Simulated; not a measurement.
# BO+ (triplet): from Hartree-Fock to the top rungs, cc-pVTZ

Aim: climb from Hartree-Fock through coupled cluster and multireference methods for BO+ (triplet) at one geometry and basis, and see what each rung misses.

Program: an electronic-structure code, Gaussian basis. Level of theory: cc-pVTZ, core rule «outside noble gas», up to 2 orbitals frozen. These are calculated values, not measurements.

The runs, in order: UHF; CCSD(T) on ROHF; CCSD(T) on UHF; BCCD(T) on ROHF; CISD as a restricted active space (open shells left free, so some higher excitations enter); CCSDT(Q) on ROHF; CCSDT(Q) on UHF; CASSCF and MRCISD+Q, 8 electrons in 8 orbitals; CASSCF and NEVPT4(SD), 8 electrons in 8 orbitals; CASSCF and NEVPT2, 8 electrons in 8 orbitals.

16 further runs of the same task are left out: 2 for a known fault of the program, 3 that didn't finish, 11 set aside as unsound or not needed. Runs told in other sessions of the task aren't counted.

**1. The system**

The geometry is a PBE0/def2-TZVP stationary point (not a proven minimum) of the parent state, kept for this charge and spin.

2 atoms, charge 1, spin multiplicity 3.

Atoms are counted from 1 here; the program's logs count them from 0.

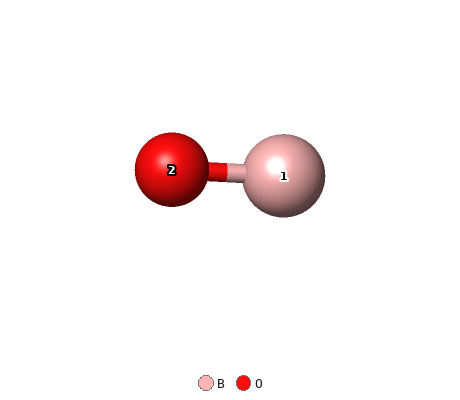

The geometry (boron pink, oxygen red); atoms are numbered from 1 in the order of the file.

In the tables R marks a restricted open-shell determinant and U an unrestricted one; 'valence' is the active space of 8 electrons in 8 orbitals; energies count from the table's Hartree-Fock row.

**2. UHF**

Input file in.yaml:

```yaml
crystal:
  periodic: [false, false, false]
  atoms:
    - {symbol: B, position_ang: [0.000000, 0.000000, 0.000000]}
    - {symbol: O, position_ang: [0.000000, 0.000000, 1.200581]}
basis:
  gaussian: {orbitals: cc-pVTZ}
total_charge: 1
magnetization: {spin_polarized: true, initial_magnetization: 2}
hamiltonian: {xc: hf}
output: {orbitals: {seedname: orbitals}}
```

On the command line:

```bash
dft run in.yaml --threads 1 --pin off --events-out ev --progress --plain --max-ram 2393MiB
```

Output:

```text
Functional definition: HF
  name "HF"
  cite "Fock, Z. Phys. 61, 126 (1930) doi:10.1007/BF01340294"
  parent pbe
  exchange = exact_x
  correlation = 0
469 factors; their error is unknown
mean field evaluation 1: about -2692.9474 eV, gradient 3.4e1 eV
mean field evaluation 2: about -2696.0862 eV, gradient 1.8e1 eV
mean field evaluation 4: about -2697.2436 eV, gradient 7.5e-1 eV
mean field evaluation 8: about -2697.2535 eV, gradient 1.3e-1 eV
mean field evaluation 16: about -2697.2770 eV, gradient 1.2e-5 eV
mean field -2697.27698732 eV, -99.1231010039 hartree, gradient 2.9e-5 eV, S^2 2.004221; 0 other end points of the search recorded, 0 dependent functions left out
reference -2697.27698732 eV, -99.1231010039 hartree; 7, 5 occupied and 53, 55 virtual orbitals, 469 factors
Total energy: -2697.27698732 eV, -99.1231010039 hartree
```

Run time: 0.24 s. Hardware: 1 thread of Arm Neoverse V2, shared host.

From the report: ⟨S²⟩ of the determinant 2.004 (pure triplet: 2.00).

**3. CCSD(T) on ROHF**

Input file in.yaml:

```yaml
crystal:
  periodic: [false, false, false]
  atoms:
    - {symbol: B, position_ang: [0.000000, 0.000000, 0.000000]}
    - {symbol: O, position_ang: [0.000000, 0.000000, 1.200581]}
basis:
  gaussian: {orbitals: cc-pVTZ}
total_charge: 1
magnetization: {spin_polarized: false, initial_magnetization: 2}
correlation: {method: ccsd_t, electrons: outside_noble_gas}
```

The command is unchanged.

Output:

```text
Functional definition: HF
  name "HF"
  cite "Fock, Z. Phys. 61, 126 (1930) doi:10.1007/BF01340294"
  parent pbe
  exchange = exact_x
  correlation = 0
368 factors; integrals over basis functions are off by at most 1.6e-3 eV
mean field evaluation 1: about -2693.2454 eV, gradient 4.2e1 eV
mean field evaluation 2: about -2693.2455 eV, gradient 4.3e1 eV
mean field evaluation 4: about -2697.1104 eV, gradient 3.1e0 eV
mean field evaluation 8: about -2697.1682 eV, gradient 6.2e-4 eV
mean field evaluation 16: about -2697.1668 eV, gradient 2.2e-1 eV
mean field evaluation 32: about -2697.1682 eV, gradient 1.2e-2 eV
mean field evaluation 64: about -2695.1260 eV, gradient 2.9e-2 eV
mean field -2697.16816603 eV, -99.1191018955 hartree, gradient 1.8e-6 eV, S^2 2.000000; 3 other end points of the search recorded, 0 dependent functions left out
mean field evaluation 96: about -2695.2584 eV, gradient 1.7e-4 eV
determinant -2697.16816603 eV, -99.1191018955 hartree, with singles and doubles -2703.51833520 eV, -99.3524663079 hartree
determinant -2695.12603130 eV, -99.0440548283 hartree, with singles and doubles -2701.73768215 eV, -99.2870285153 hartree
2 core orbitals not correlated: weight in the atoms' cores, before any rotation towards them, 1.000 or more for the frozen orbitals, at most 0.000 for the correlated occupied ones
reference -2697.16816603 eV, -99.1191018955 hartree; 5, 3 occupied and 53, 55 virtual orbitals, 368 factors
second order -5.87154706 eV of doubles, -0.07751261 eV of singles
cycle   1  -6.32245188 eV  change   -7.2e-1 eV  update   1.9e-2
cycle   2  -6.34692166 eV  change   -2.4e-2 eV  update   5.3e-3
cycle   3  -6.34855048 eV  change   -1.6e-3 eV  update   2.5e-3
cycle   4  -6.35027895 eV  change   -1.7e-3 eV  update   9.7e-4
cycle   5  -6.35072701 eV  change   -4.5e-4 eV  update   4.5e-4
cycle   6  -6.35092727 eV  change   -2.0e-4 eV  update   1.7e-4
cycle   7  -6.35096392 eV  change   -3.7e-5 eV  update   7.0e-5
cycle   8  -6.35095593 eV  change    8.0e-6 eV  update   2.1e-5
cycle   9  -6.35095172 eV  change    4.2e-6 eV  update   7.4e-6
perturbative correction -0.21331137 eV, -0.0078390482 hartree
Total energy: -2703.73242912 eV, -99.3603341146 hartree
```

Run time: 1.5 s. Hardware: 1 thread of Arm Neoverse V2, shared host.

From the report: correlation -6.5643 eV; T1 0.020; largest double amplitude 0.05.

**4. CCSD(T) on UHF**

Edit in.yaml of step 3 so:

```diff
@@ -8,3 +8,3 @@
 total_charge: 1
-magnetization: {spin_polarized: false, initial_magnetization: 2}
+magnetization: {spin_polarized: true, initial_magnetization: 2}
 correlation: {method: ccsd_t, electrons: outside_noble_gas}
```

The command is unchanged.

Output:

```text
Functional definition: HF
  name "HF"
  cite "Fock, Z. Phys. 61, 126 (1930) doi:10.1007/BF01340294"
  parent pbe
  exchange = exact_x
  correlation = 0
368 factors; integrals over basis functions are off by at most 1.6e-3 eV
mean field evaluation 1: about -2692.9676 eV, gradient 3.4e1 eV
mean field evaluation 2: about -2692.9678 eV, gradient 3.4e1 eV
mean field evaluation 4: about -2697.1950 eV, gradient 2.4e0 eV
mean field evaluation 8: about -2697.2765 eV, gradient 1.3e-1 eV
mean field evaluation 16: about -2697.2657 eV, gradient 7.5e-1 eV
mean field evaluation 32: about -2695.2584 eV, gradient 8.8e-5 eV
mean field evaluation 64: about -2694.5539 eV, gradient 1.3e1 eV
mean field evaluation 96: about -2695.2584 eV, gradient 2.0e-2 eV
mean field evaluation 128: about -2691.4965 eV, gradient 1.1e0 eV
mean field -2697.27698097 eV, -99.1231007706 hartree, gradient 2.5e-6 eV, S^2 2.004221; 5 other end points of the search recorded, 0 dependent functions left out
determinant -2697.27698097 eV, -99.1231007706 hartree, with singles and doubles -2703.51618576 eV, -99.3523873177 hartree
determinant -2695.25842878 eV, -99.0489203461 hartree, with singles and doubles -2701.72757722 eV, -99.2866571662 hartree
2 core orbitals not correlated: weight in the atoms' cores, before any rotation towards them, 1.000 or more for the frozen orbitals, at most 0.000 for the correlated occupied ones
reference -2697.27698097 eV, -99.1231007706 hartree; 5, 3 occupied and 53, 55 virtual orbitals, 368 factors
second order -5.82666814 eV of doubles, -0.00000000 eV of singles
cycle   1  -6.21498329 eV  change   -6.7e-1 eV  update   2.0e-2
cycle   2  -6.23945260 eV  change   -2.4e-2 eV  update   5.8e-3
cycle   3  -6.24175923 eV  change   -2.3e-3 eV  update   2.9e-3
cycle   4  -6.24398615 eV  change   -2.2e-3 eV  update   1.1e-3
cycle   5  -6.24451424 eV  change   -5.3e-4 eV  update   5.1e-4
cycle   6  -6.24468207 eV  change   -1.7e-4 eV  update   1.8e-4
cycle   7  -6.24469618 eV  change   -1.4e-5 eV  update   7.3e-5
cycle   8  -6.24468291 eV  change    1.3e-5 eV  update   2.3e-5
cycle   9  -6.24467884 eV  change    4.1e-6 eV  update   8.0e-6
perturbative correction -0.21178079 eV, -0.0077828003 hartree
Total energy: -2703.73344059 eV, -99.3603712855 hartree
```

Run time: 1.6 s. Hardware: 1 thread of Arm Neoverse V2, shared host.

From the report: ⟨S²⟩ of the determinant 2.004 (pure triplet: 2.00); correlation -6.4565 eV; T1 0.018; largest double amplitude 0.05.

**5. BCCD(T) on ROHF**

Edit in.yaml of step 4 so:

```diff
@@ -8,3 +8,3 @@
 total_charge: 1
-magnetization: {spin_polarized: true, initial_magnetization: 2}
-correlation: {method: ccsd_t, electrons: outside_noble_gas}
+magnetization: {spin_polarized: false, initial_magnetization: 2}
+correlation: {method: bccd_t, electrons: outside_noble_gas}
```

Same command.

Output:

```text
Functional definition: HF
  name "HF"
  cite "Fock, Z. Phys. 61, 126 (1930) doi:10.1007/BF01340294"
  parent pbe
  exchange = exact_x
  correlation = 0
368 factors; integrals over basis functions are off by at most 1.6e-3 eV
mean field evaluation 1: about -2693.2454 eV, gradient 4.2e1 eV
mean field evaluation 2: about -2693.2455 eV, gradient 4.3e1 eV
mean field evaluation 4: about -2697.1104 eV, gradient 3.1e0 eV
mean field evaluation 8: about -2697.1682 eV, gradient 6.2e-4 eV
mean field evaluation 16: about -2697.1668 eV, gradient 2.2e-1 eV
mean field evaluation 32: about -2697.1682 eV, gradient 1.2e-2 eV
mean field evaluation 64: about -2695.1260 eV, gradient 2.9e-2 eV
mean field -2697.16816603 eV, -99.1191018955 hartree, gradient 1.8e-6 eV, S^2 2.000000; 3 other end points of the search recorded, 0 dependent functions left out
mean field evaluation 96: about -2695.2584 eV, gradient 1.7e-4 eV
determinant -2697.16816603 eV, -99.1191018955 hartree, with singles and doubles -2703.51833520 eV, -99.3524663079 hartree
determinant -2695.12603130 eV, -99.0440548283 hartree, with singles and doubles -2701.73768215 eV, -99.2870285153 hartree
2 core orbitals not correlated: weight in the atoms' cores, before any rotation towards them, 1.000 or more for the frozen orbitals, at most 0.000 for the correlated occupied ones
reference -2697.16816603 eV, -99.1191018955 hartree; 5, 3 occupied and 53, 55 virtual orbitals, 368 factors
second order -5.87154706 eV of doubles, -0.07751261 eV of singles
cycle   1  -6.30859835 eV  change   -7.0e-1 eV  update   2.1e-2
cycle   2  -6.33357527 eV  change   -2.5e-2 eV  update   5.5e-3
cycle   3  -6.33462390 eV  change   -1.0e-3 eV  update   2.3e-3
cycle   4  -6.33507463 eV  change   -4.5e-4 eV  update   9.0e-4
cycle   5  -6.33544314 eV  change   -3.7e-4 eV  update   3.7e-4
cycle   6  -6.33541609 eV  change    2.7e-5 eV  update   1.8e-4
cycle   7  -6.33550064 eV  change   -8.5e-5 eV  update   6.2e-5
cycle   8  -6.33549198 eV  change    8.7e-6 eV  update   2.1e-5
cycle   9  -6.33548763 eV  change    4.3e-6 eV  update   6.2e-6
perturbative correction -0.22732227 eV, -0.0083539392 hartree
Total energy: -2703.73097593 eV, -99.3602807109 hartree
```

Run time: 1.8 s. Hardware: 1 thread of Arm Neoverse V2, shared host.

From the report: correlation -6.5628 eV; largest double amplitude 0.05.

**6. CISD as a restricted active space (open shells left free, so some higher excitations enter)**

Edit in.yaml of step 5 so:

```diff
@@ -9,2 +9,2 @@
 magnetization: {spin_polarized: false, initial_magnetization: 2}
-correlation: {method: bccd_t, electrons: outside_noble_gas}
+correlation: {active_space: {ras: {orbitals: [3, 2, 53], electrons: 8, max_holes: 2, max_particles: 2}, fixed_orbitals: true}}
```

Same command.

Output:

```text
Functional definition: HF
  name "HF"
  cite "Fock, Z. Phys. 61, 126 (1930) doi:10.1007/BF01340294"
  parent pbe
  exchange = exact_x
  correlation = 0
368 factors; integrals over basis functions are off by at most 1.6e-3 eV
mean field evaluation 1: about -2693.2454 eV, gradient 4.2e1 eV
mean field evaluation 2: about -2693.2455 eV, gradient 4.3e1 eV
mean field evaluation 4: about -2697.1104 eV, gradient 3.1e0 eV
mean field evaluation 8: about -2697.1682 eV, gradient 6.2e-4 eV
mean field evaluation 16: about -2697.1682 eV, gradient 3.8e-4 eV
mean field -2697.16816603 eV, -99.1191018955 hartree, gradient 1.8e-6 eV, S^2 2.000000; 2 other end points of the search recorded, 0 dependent functions left out
reference -2697.16816603 eV, -99.1191018955 hartree; 7, 5 occupied and 53, 55 virtual orbitals, 368 factors
state -2703.31067238 eV, -99.3448348402 hartree
Total energy: -2703.31067238 eV, -99.3448348402 hartree
```

Wall time 2.2 s (1 thread of Arm Neoverse V2, shared host).

From the report: 59,400 determinants.

**7. CCSDT(Q) on ROHF**

Edit in.yaml of step 6 so:

```diff
@@ -9,2 +9,2 @@
 magnetization: {spin_polarized: false, initial_magnetization: 2}
-correlation: {active_space: {ras: {orbitals: [3, 2, 53], electrons: 8, max_holes: 2, max_particles: 2}, fixed_orbitals: true}}
+correlation: {method: ccsdt_q, electrons: outside_noble_gas}
```

Launched as before.

Output:

```text
Functional definition: HF
  name "HF"
  cite "Fock, Z. Phys. 61, 126 (1930) doi:10.1007/BF01340294"
  parent pbe
  exchange = exact_x
  correlation = 0
704 factors; integrals over basis functions are off by at most 1.7e-7 eV
mean field evaluation 1: about -2693.2450 eV, gradient 4.2e1 eV
mean field evaluation 2: about -2693.2453 eV, gradient 4.3e1 eV
mean field evaluation 4: about -2697.1104 eV, gradient 3.1e0 eV
mean field evaluation 8: about -2697.1682 eV, gradient 6.2e-4 eV
mean field evaluation 16: about -2697.1664 eV, gradient 2.2e-1 eV
mean field evaluation 32: about -2697.1682 eV, gradient 1.2e-2 eV
mean field evaluation 64: about -2695.1261 eV, gradient 2.3e-2 eV
mean field -2697.16818781 eV, -99.1191026956 hartree, gradient 3.6e-6 eV, S^2 2.000000; 3 other end points of the search recorded, 0 dependent functions left out
mean field evaluation 96: about -2695.2584 eV, gradient 4.3e-2 eV
determinant -2697.16818781 eV, -99.1191026956 hartree, with singles and doubles -2703.51836502 eV, -99.3524674040 hartree
determinant -2695.12605410 eV, -99.0440556662 hartree, with singles and doubles -2701.73771259 eV, -99.2870296341 hartree
2 core orbitals not correlated: weight in the atoms' cores, before any rotation towards them, 1.000 or more for the frozen orbitals, at most 0.000 for the correlated occupied ones
reference -2697.16818781 eV, -99.1191026956 hartree; 5, 3 occupied and 53, 55 virtual orbitals, 704 factors
second order -5.87155536 eV of doubles, -0.07751258 eV of singles
cycle   1  -6.16042660 eV  change   -2.1e-1 eV  update   6.3e-2
cycle   2  -6.41391272 eV  change   -2.5e-1 eV  update   3.1e-2
cycle   3  -6.61849310 eV  change   -2.0e-1 eV  update   1.9e-2
cycle   4  -6.58254675 eV  change    3.6e-2 eV  update   6.6e-3
cycle   5  -6.57010803 eV  change    1.2e-2 eV  update   4.4e-3
cycle   6  -6.57942614 eV  change   -9.3e-3 eV  update   2.1e-3
cycle   7  -6.58382793 eV  change   -4.4e-3 eV  update   1.3e-3
cycle   8  -6.58266884 eV  change    1.2e-3 eV  update   3.9e-4
cycle   9  -6.58267827 eV  change   -9.4e-6 eV  update   2.2e-4
cycle  10  -6.58261926 eV  change    5.9e-5 eV  update   1.1e-4
cycle  11  -6.58275717 eV  change   -1.4e-4 eV  update   5.9e-5
cycle  12  -6.58280026 eV  change   -4.3e-5 eV  update   2.3e-5
cycle  13  -6.58281170 eV  change   -1.1e-5 eV  update   1.1e-5
cycle  14  -6.58282168 eV  change   -1.0e-5 eV  update   4.9e-6
cycle  15  -6.58282084 eV  change    8.4e-7 eV  update   2.6e-6
cycle  16  -6.58282011 eV  change    7.3e-7 eV  update   1.2e-6
cycle  17  -6.58281993 eV  change    1.8e-7 eV  update   5.1e-7
perturbative correction -0.00631422 eV, -0.0002320432 hartree
Total energy: -2703.75732195 eV, -99.3612489092 hartree
```

It took 46 s on 1 thread of Arm Neoverse V2, shared host; peak memory 0.62 GiB.

From the report: correlation -6.5891 eV; T1 0.020; largest double amplitude 0.06.

**8. CCSDT(Q) on UHF**

Edit in.yaml of step 7 so:

```diff
@@ -8,3 +8,3 @@
 total_charge: 1
-magnetization: {spin_polarized: false, initial_magnetization: 2}
+magnetization: {spin_polarized: true, initial_magnetization: 2}
 correlation: {method: ccsdt_q, electrons: outside_noble_gas}
```

Same command.

Output:

```text
Functional definition: HF
  name "HF"
  cite "Fock, Z. Phys. 61, 126 (1930) doi:10.1007/BF01340294"
  parent pbe
  exchange = exact_x
  correlation = 0
704 factors; integrals over basis functions are off by at most 1.7e-7 eV
mean field evaluation 1: about -2692.9672 eV, gradient 3.4e1 eV
mean field evaluation 2: about -2692.9676 eV, gradient 3.4e1 eV
mean field evaluation 4: about -2697.1950 eV, gradient 2.4e0 eV
mean field evaluation 8: about -2697.2765 eV, gradient 1.3e-1 eV
mean field evaluation 16: about -2697.2653 eV, gradient 7.5e-1 eV
mean field evaluation 32: about -2695.2585 eV, gradient 8.6e-5 eV
mean field evaluation 64: about -2695.0640 eV, gradient 3.2e0 eV
mean field evaluation 96: about -2695.2585 eV, gradient 4.3e-3 eV
mean field evaluation 128: about -2691.4966 eV, gradient 1.1e0 eV
mean field -2697.27700275 eV, -99.1231015711 hartree, gradient 3.7e-6 eV, S^2 2.004221; 5 other end points of the search recorded, 0 dependent functions left out
determinant -2697.27700275 eV, -99.1231015711 hartree, with singles and doubles -2703.51621462 eV, -99.3523883780 hartree
determinant -2695.25845210 eV, -99.0489212028 hartree, with singles and doubles -2701.72760788 eV, -99.2866582927 hartree
2 core orbitals not correlated: weight in the atoms' cores, before any rotation towards them, 1.000 or more for the frozen orbitals, at most 0.000 for the correlated occupied ones
reference -2697.27700275 eV, -99.1231015711 hartree; 5, 3 occupied and 53, 55 virtual orbitals, 704 factors
second order -5.82667634 eV of doubles, -0.00000000 eV of singles
cycle   1  -6.04726630 eV  change   -2.2e-1 eV  update   6.3e-2
cycle   2  -6.30377465 eV  change   -2.6e-1 eV  update   3.1e-2
cycle   3  -6.50969010 eV  change   -2.1e-1 eV  update   1.9e-2
cycle   4  -6.47485588 eV  change    3.5e-2 eV  update   6.7e-3
cycle   5  -6.46250701 eV  change    1.2e-2 eV  update   4.5e-3
cycle   6  -6.47194208 eV  change   -9.4e-3 eV  update   2.1e-3
cycle   7  -6.47641800 eV  change   -4.5e-3 eV  update   1.3e-3
cycle   8  -6.47521692 eV  change    1.2e-3 eV  update   4.0e-4
cycle   9  -6.47520328 eV  change    1.4e-5 eV  update   2.2e-4
cycle  10  -6.47514889 eV  change    5.4e-5 eV  update   1.2e-4
cycle  11  -6.47531887 eV  change   -1.7e-4 eV  update   6.1e-5
cycle  12  -6.47536075 eV  change   -4.2e-5 eV  update   2.4e-5
cycle  13  -6.47537021 eV  change   -9.5e-6 eV  update   1.2e-5
cycle  14  -6.47538073 eV  change   -1.1e-5 eV  update   5.3e-6
cycle  15  -6.47537999 eV  change    7.5e-7 eV  update   2.8e-6
cycle  16  -6.47537929 eV  change    6.9e-7 eV  update   1.3e-6
cycle  17  -6.47537934 eV  change   -4.8e-8 eV  update   5.5e-7
perturbative correction -0.00815228 eV, -0.0002995909 hartree
Total energy: -2703.76053438 eV, -99.3613669637 hartree
```

Wall time 41 s (1 thread of Arm Neoverse V2, shared host); peak memory 0.54 GiB.

From the report: ⟨S²⟩ of the determinant 2.004 (pure triplet: 2.00); correlation -6.4835 eV; T1 0.019; largest double amplitude 0.06.

**9. CASSCF and MRCISD+Q, 8 electrons in 8 orbitals**

Input file in.yaml:

```yaml
crystal:
  periodic: [false, false, false]
  atoms:
    - {symbol: B, position_ang: [0.000000, 0.000000, 0.000000]}
    - {symbol: O, position_ang: [0.000000, 0.000000, 1.200581]}
basis:
  gaussian: {orbitals: cc-pVTZ}
total_charge: 1
magnetization: {spin_polarized: false, initial_magnetization: 2}
correlation: {method: fic_mrcisd_q, electrons: outside_noble_gas, active_space: {window: {electrons: 8, orbitals: 8}, shells: [{species: B, l: s, shell: 2}, {species: B, l: p, shell: 2}, {species: O, l: s, shell: 2}, {species: O, l: p, shell: 2}]}}
```

Launched as before.

Output:

```text
Functional definition: HF
  name "HF"
  cite "Fock, Z. Phys. 61, 126 (1930) doi:10.1007/BF01340294"
  parent pbe
  exchange = exact_x
  correlation = 0
704 factors; integrals over basis functions are off by at most 1.7e-7 eV
mean field evaluation 1: about -2693.2450 eV, gradient 4.2e1 eV
mean field evaluation 2: about -2693.2453 eV, gradient 4.3e1 eV
mean field evaluation 4: about -2697.1104 eV, gradient 3.1e0 eV
mean field evaluation 8: about -2697.1682 eV, gradient 6.2e-4 eV
mean field evaluation 16: about -2697.1682 eV, gradient 4.4e-4 eV
mean field -2697.16818781 eV, -99.1191026956 hartree, gradient 3.6e-6 eV, S^2 2.000000; 2 other end points of the search recorded, 0 dependent functions left out
reference -2697.16818781 eV, -99.1191026956 hartree; 7, 5 occupied and 53, 55 virtual orbitals, 704 factors
state -2699.34897446 eV, -99.1992451270 hartree
contracted CI cycle   1: correlation 0.00000000 eV, 0.0000000000 hartree, residual 2.74e1 eV
contracted CI cycle   2: correlation -4.09930742 eV, -0.1506467689 hartree, residual 4.70e0 eV
contracted CI cycle   3: correlation -4.22728534 eV, -0.1553498710 hartree, residual 1.04e0 eV
contracted CI cycle   4: correlation -4.23487914 eV, -0.1556289379 hartree, residual 2.84e-1 eV
contracted CI cycle   5: correlation -4.23547486 eV, -0.1556508302 hartree, residual 8.99e-2 eV
contracted CI cycle   6: correlation -4.23552428 eV, -0.1556526464 hartree, residual 2.58e-2 eV
contracted CI cycle   7: correlation -4.23552834 eV, -0.1556527955 hartree, residual 6.39e-3 eV
contracted CI cycle   8: correlation -4.23552861 eV, -0.1556528056 hartree, residual 1.59e-3 eV
contracted CI cycle   9: correlation -4.23552863 eV, -0.1556528062 hartree, residual 4.16e-4 eV
state -2699.34897446 eV, -99.1992451270 hartree; corrected -2703.73096304 eV, -99.3602802370 hartree
Total energy: -2703.73096304 eV, -99.3602802370 hartree
Checks for a lower state left out: starts, orbital_swaps
```

Wall time 3.7 s (1 thread of Arm Neoverse V2, shared host); peak memory 0.25 GiB.

From the report: 1,216 determinants; active occupations 1.99, 1.98, 1.97, 1.00, 0.99, 0.03, 0.02, 0.01.

[end of part 1 of 2]
